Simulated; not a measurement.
# Si3H2C4: the cost of one run

Computed with an electronic-structure code (DFT LDA, scalar-relativistic, plane waves, PAW, unless a step's input says otherwise).

The COD entry's cell or inner coordinates are ideal or old and differ from later refinements, so a difference from it is no clean test against experiment.

1 further run of the same task is left out (set aside as unsound or not needed).

**1. The starting structure**

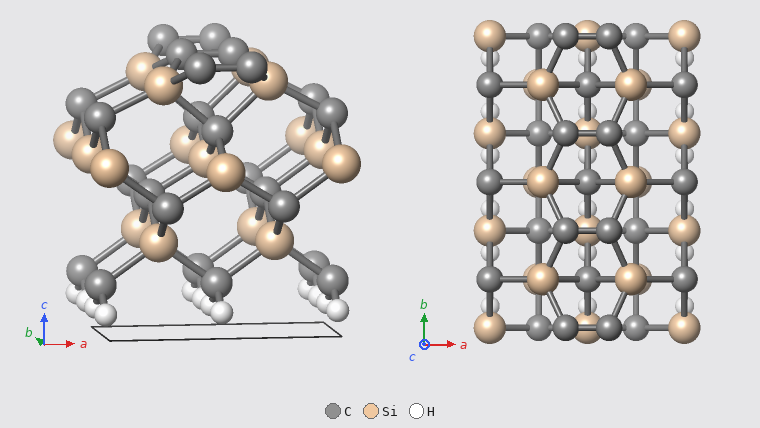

The starting structure, seen from the side (left, normal up) and from above (right) (carbon grey, silicon light orange, hydrogen white; 1×3 surface cells (two deep in side views), with atoms on the cell's edges repeated; the outline under the slab is one cell, and the vacuum is left out).

As a file:

```
C Si H
1.0
     6.12231    0.00000    0.00000
     0.00000    3.06116    0.00000
     0.00000    0.00000   19.99610
C Si H
8 6 4
Direct
  0.50000 0.50000 0.23267
  0.00000 0.50000 0.23267
  0.75000 0.00000 0.34092
  0.25000 0.00000 0.34092
  0.99699 0.50000 0.45240
  0.50273 0.50000 0.43189
  0.38877 0.00000 0.52442
  0.61136 0.00000 0.52442
  0.25000 0.50000 0.28679
  0.75000 0.50000 0.28679
  0.50067 0.00000 0.38670
  0.99841 0.00000 0.39533
  0.72374 0.50000 0.49633
  0.27120 0.50000 0.49285
  0.50000 0.22367 0.19876
  0.50000 0.77633 0.19876
  0.00000 0.77598 0.19864
  0.00000 0.22402 0.19864
```

This is the geometry of the first run shown, built on a cell relaxed beforehand with the same method.

**2. The scan**

Atoms count from 1 in the order of the input.

Two atoms of the surface dimers are held at set heights.

- height of C13 above its place in the flat dimer: 7 values from −0.431 to 0.417 Å
- height of C14 above its place in the flat dimer: 7 values from −0.431 to 0.417 Å

Relaxed at each point: all atoms of the upper layers, but for the two heights. Points are written as (first, second).

**3. The run at (−0.431 Å, −0.431 Å)**

Contents of input.yaml:

```yaml
crystal:
  lattice:
    - [6.122311628, 0.0, 0.0]
    - [0.0, 3.061155814, 0.0]
    - [0.0, 0.0, 19.9960979072]
  atoms:
    - { symbol: C, position: [0.5, 0.5, 0.2326656844] }
    - { symbol: C, position: [0.0, 0.5, 0.2326656844] }
    - { symbol: Si, position: [0.25, 0.5, 0.2867903452] }
    - { symbol: Si, position: [0.75, 0.5, 0.2867903452] }
    - { symbol: C, position: [0.75, 0.0, 0.340915006] }
    - { symbol: C, position: [0.25, 0.0, 0.340915006] }
    - { symbol: Si, position: [0.5006662994, 0.0, 0.3866999934] }
    - { symbol: Si, position: [-0.0015855313, 0.0, 0.3953302759] }
    - { symbol: C, position: [-0.0030115666, 0.5, 0.4524037913] }
    - { symbol: C, position: [0.5027280437, 0.5, 0.4318911322] }
    - { symbol: Si, position: [0.7237438376, 0.5, 0.4963279487] }
    - { symbol: Si, position: [0.2711979802, 0.5, 0.4928506937] }
    - { symbol: C, position: [0.3887748565, 0.0, 0.5244237357] }
    - { symbol: C, position: [0.611359486, 0.0, 0.5244237357] }
    - { symbol: H, position: [0.5, 0.2236746754, 0.198760555] }
    - { symbol: H, position: [0.5, 0.7763253246, 0.198760555] }
    - { symbol: H, position: [0.0, 0.7759774367, 0.1986431602] }
    - { symbol: H, position: [0.0, 0.2240225633, 0.1986431602] }
basis:
  ecutwfc: 420
kpoints:
  mp_grid: { grid: [4, 8, 1] }
hamiltonian:
  xc: lda
scf:
  occupations: { method: gaussian, width: 0.05 }
output:
  forces: true
  eigenvalues: true
relax:
  adjacent_minimum: "off"
  f_tol: 0.03
  max_steps: 30
  constraints:
    - { sites: [0, 1, 2, 3, 4, 5, 14, 15, 16, 17] }
    - { sites: [12, 13], fix: z }
efield:
  axis: 3
  dipole_correction: true
  ramp_width: 0.04
```

Launch:

```console
$ dft run input.yaml --threads 4 --pin off --max-ram 12288MiB --backend cpu --events-out ev --progress --plain --runs-dir out
```

What time and memory should one allow on 4 threads of Arm Neoverse V2, shared host?

About 25 s, with a peak of 0.78 GiB.
